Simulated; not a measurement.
# Sn$_{2}$Pt: single-point calculation

- system: Sn$_{2}$Pt (3 atoms in the cell)
- method: DFT r2SCAN, scalar-relativistic, plane waves, PAW, no spin polarisation

The structure derives from an entry of the Crystallography Open Database. Figures and captions count atoms from 1; the log counts them from 0 in places.

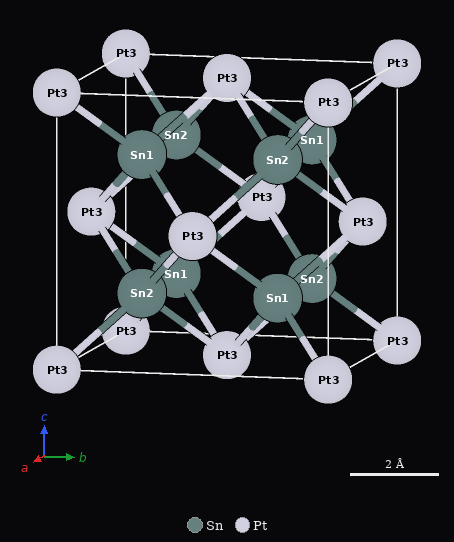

Fig. 1: The structure as given in the input (ball-and-stick view of the cell 4 times as large as that of the calculation, set on its symmetry axes, seen slightly off an axis; atoms are numbered from 1 in the order of the input). Near neighbours in the crystal (not all of them lie inside the picture): Sn has 4 Pt at 2.78 Å; Pt has 8 Sn at 2.78 Å.

**Summary**

```csv
quantity,value
outcome,converged
space group (tolerance 0.01 Å),Fm-3m (225)
electrons treated,46
free energy,−24615.3688 eV
Fermi energy,14.636 eV
gap on the k-point mesh,none (metallic)
largest force (length of the vector),under 0.001 eV/Å
hardware,"1 thread of Intel Xeon (Granite Rapids), 128 GiB of memory available, shared host"
wall time,4.6 s
peak memory,0.68 GiB
```

**Remarks**

Spin–orbit coupling is left out, which matters for Pt.

**The input**
```yaml
crystal:
  lattice:
    - [0.0, 3.2125, 3.2125]
    - [3.2125, 0.0, 3.2125]
    - [3.2125, 3.2125, 0.0]
  atoms:
    - { symbol: Sn, position: [0.25, 0.25, 0.25] }
    - { symbol: Sn, position: [0.75, 0.75, 0.75] }
    - { symbol: Pt, position: [0.0, 0.0, 0.0] }
basis:
  ecutwfc: 500
  fft_grid_basis: typed
kpoints:
  mp_grid: { grid: [10, 10, 10] }
hamiltonian:
  xc: r2scan
scf:
  occupations: { method: gaussian, width: 0.05 }
  n_extra_bands: 6
output:
  forces: true
  stress: false
  eigenvalues: true
  bader: false
  write_density: false
  volumetric_format: npy
  band_densities:
    - { e_range: [-0.25, 0.25] }
    - { e_range: [-1.2, 0.0] }
    - { e_range: [0.0, 1.2] }
    - { e_range: [-12.47, -8.3] }
    - { e_range: [-8.3, -4.15] }
    - { e_range: [-22.86, -22.41] }
  dos:
    e_range: [-30, 8]
    de: 0.02
    method: { smearing: { sigma: 0.03, scheme: gaussian } }
    projected: { site_lists: { Pt: [Pt], Sn: [Sn] } }
checkpoint:
  read: start.run
  write: ck
  compress: false
  write_wavefunctions: false
  write_every: 100000
```

Command:
```bash
dft run input.yaml --threads 1 --pin off --max-ram 2560MiB --backend cpu --events-out ev --progress --plain --runs-dir out
```

**The program's output**
```
scf.n_extra_bands = 6 over 23 filled bands (N_el = 46.0): the run solves 29 bands
Engine: dft, x86_64-unknown-linux-gnu
Pseudopotentials: kind: paw
Pseudopotential: Sn, paw, valence charge 14, recommended cutoff 500 eV (meta_gga), Sn.paw
Pseudopotential: Pt, paw, valence charge 18, recommended cutoff 500 eV (meta_gga), Pt.paw
Functional definition: r2SCAN
  parameter k0 = 0.174
  parameter k1 = 0.065
  parameter a1 = 4.9479
  exchange = r2scan_x(k0 = k0, k1 = k1, a1 = a1)
  correlation = r2scan_c
Crystal: 3 atoms, lattice volume = 66.307 Å³
Basis set: ecut = 500 eV, 1687 PW (Γ), exchange–correlation on 144×144×144 points (64 copies of the dense FFT grid, shifted against one another)
Bands: 29, of which v1, the nominal top of the filled ones, is band 23 counted from 1 (22 counted from 0)
Symmetry: 48 space group operations
Space group: Fm-3m (ITA 225), of the structure as read, at distance tolerance 4.0e-5 Å
k-points: 47 of 1000
Non-local potential: Sn, projectors of the file, l = 0: 2, l = 1: 2, l = 2: 2, l = 3: 2
Non-local potential: Pt, projectors of the file, l = 0: 3, l = 1: 2, l = 2: 2, l = 3: 1
PAW form: soft (Blöchl's): semilocal exchange-correlation on the pseudo side does not see the compensation charge
PAW frozen core: Sn, regenerated for the run's functional (the file was generated under x = pbe(κ = 0.804, μ = 0.2195149727645171), c = pbe(β = 0.06672455060314922))
PAW frozen core: Pt, regenerated for the run's functional (the file was generated under x = pbe(κ = 0.804, μ = 0.2195149727645171), c = pbe(β = 0.06672455060314922))
PAW one-centre angular grid: Sn, 590 points (default); XC on 249 of its mesh's 2787 points in the sphere
PAW one-centre angular grid: Pt, 590 points (default); XC on 160 Gauss nodes
Initial density: read from a saved state, or passed on in memory by an earlier SCF of this step, an earlier step, the calling program or the single point that the run made first
Stability of the state it starts from, as read at its close in the unpolarized treatment: not read negative (Ritz values of 1 − χ₀K, real part plus size of imaginary part, from 0.89 to 1.2, by its mixing steps under the symmetry group of the SCF that read it)
Initial wavefunctions: pseudopotential atomic-orbital guess
Functional: x = r2scan, c = r2scan; τ floored in thin density (d = 2e-4 eV/Å³)
iter 1 solved again at ethr=1.12e-8 eV; its pass at ethr=3.10e-3 eV (dr2=5.16e-6 eV) is discarded
SCF iter   1: F=—  HF=-24615.368816 eV  |F-HF|=—  |Δ(HF+E_count)|=         —  Δρ=7.09e-6  dr2=5.39e-8  dr2_τ=6.63e-10  ethr=1.12e-8  ⟨swp⟩=4.0  Hψ=10389  notcnv=0
preconditioner: auto → LDOS  [insulator: Δε(μ)=0.061 eV  Ē_g=18.585 eV  σ=0.050 eV  W_gap=0.56  n_scr=14 (ndim 8)  ℏωp=28.1 eV  f_vac=0.044  D(μ)=1.06/eV (n_scr^D=8)  ε∞_Penn≈3.3  β→1.0]
SCF iter   2: F=-24615.368816 eV  HF=-24615.368816 eV  |F-HF|=1.69e-8  |Δ(HF+E_count)|=   1.06e-7  Δρ=5.03e-6  dr2=2.07e-8  dr2_τ=6.46e-9  ethr=1.17e-10  ⟨swp⟩=6.5  Hψ=5778  notcnv=0
SCF 1 converged in 2 iterations: F = -24615.368816 eV  dr2 = 2.07e-8
  greatest PAW one-centre occupation: 1.000 electrons in one spin orbital (limit 2), on the Pt atom at site 2 (counted from 0), in its partial waves of l = 0
SCF converged after 2 iterations
Free energy (F): -24615.368816 eV
Harris-Foulkes:  -24615.368816 eV  (|F-HF|=1.69e-8)
Internal energy: -24615.367490 eV  (E = F + TS)
E sigma→0 (E₀):  -24615.368153 eV
Entropy (-TS):   -0.001326 eV (-0.442 meV/atom)
Fermi energy:    14.635568 eV
--- Per-component energies (eV) ---
  E_band       = -401.381190
  E_kinetic    = 1015.062925
  E_local      = -3796.098740  (includes V_loc(G=0)·N_el)
  E_nonlocal   = 136.141305
  E_hartree    = 1895.026261
  E_xc         = -1000.783534
  E_vxc        = -549.457679  (∫ρ·V_xc dr)
  E_paw        = -17802.784150  (= ΣΔE_a)
  E_vpaw       = -1032.458274  (= ΣTr[D̂ρ^β])
  E_aug_tail   = 0.000137  (compensation charges beyond the density's cutoff)
  E_vtau       = 35.368993  (kinetic-family band-sum trace: ∫τ·v_τ [+ j·A + Jᵃ·Aᵃ] dr)
  E_ewald      = -5063.170839
  E_core_change = 1.239145  (= ΣΔE_core)
  E_smearing   = -0.001326  (= −TS)
  E_closure    = -0.000000  (closes the sum)
  Σ components = -24615.368816   (vs F -24615.368816, Δ=0.00e0)
--- Forces (eV/Å), atoms counted from 1 ---
  atom   1  Sn    -0.00000000    -0.00000000     0.00000000
  atom   2  Sn    -0.00000000    -0.00000000    -0.00000000
  atom   3  Pt     0.00000000    -0.00000000    -0.00000000
  max |Σ_I F_I| component: 1.20e-16 eV/Å
--- Band table (eV; the first three rows and the last of 47) ---
  k-point 0: bands = ["-86.5743", "-40.2079", "-40.2079", "-40.2079", "-8.1902", "-8.1902", "-8.0811", "-8.0811", "-8.0811", "-7.9282", "-7.9282", "-7.9282", "-7.8025", "-7.8025", "2.1901", "8.9268", "8.9268", "8.9268", "10.6615", "10.6615", "11.8488", "17.1002", "17.1002", "17.1002", "17.3818", "17.3818", "17.3818", "18.8489", "18.8489"]
  k-point 1: bands = ["-86.5743", "-40.2080", "-40.2079", "-40.2079", "-8.1809", "-8.1809", "-8.0798", "-8.0772", "-8.0772", "-7.9317", "-7.9317", "-7.9304", "-7.8124", "-7.8124", "2.3155", "8.5867", "8.9824", "8.9824", "10.6336", "10.6336", "12.1949", "15.4072", "16.3820", "16.3820", "17.7883", "17.7883", "17.8319", "18.7672", "19.1252"]
  k-point 2: bands = ["-86.5743", "-40.2082", "-40.2080", "-40.2080", "-8.1538", "-8.1538", "-8.0744", "-8.0659", "-8.0659", "-7.9418", "-7.9418", "-7.9386", "-7.8407", "-7.8407", "2.6855", "7.8763", "9.1277", "9.1277", "10.5798", "10.5798", "12.4767", "14.0940", "15.5018", "15.5018", "17.3472", "17.7938", "17.7938", "19.1030", "19.9920"]
  k-point 46: bands = ["-86.5743", "-40.2086", "-40.2083", "-40.2081", "-8.1192", "-8.0869", "-8.0770", "-8.0343", "-7.9995", "-7.9972", "-7.9751", "-7.9435", "-7.9183", "-7.8722", "5.9165", "6.2595", "7.8110", "8.9962", "10.4044", "10.5610", "10.7250", "10.7942", "12.1135", "16.0041", "17.9829", "18.5393", "20.6023", "21.4950", "23.4526"]
--- Band densities, each state counted as filled ---
  window                                       electrons  max residual (eV)  cut levels
  e_range: [-0.25, 0.25]                        0.504000             3.4e-4           0
  e_range: [-1.2, 0]                            1.106000             1.9e-6           0
  e_range: [0, 1.2]                             1.648000             3.4e-4           0
  e_range: [-12.47, -8.3]                       2.768000             2.3e-6           0
  e_range: [-8.3, -4.15]                        7.586000             2.1e-6           0
  e_range: [-22.86, -22.41]                    20.000000             1.1e-6           0
```
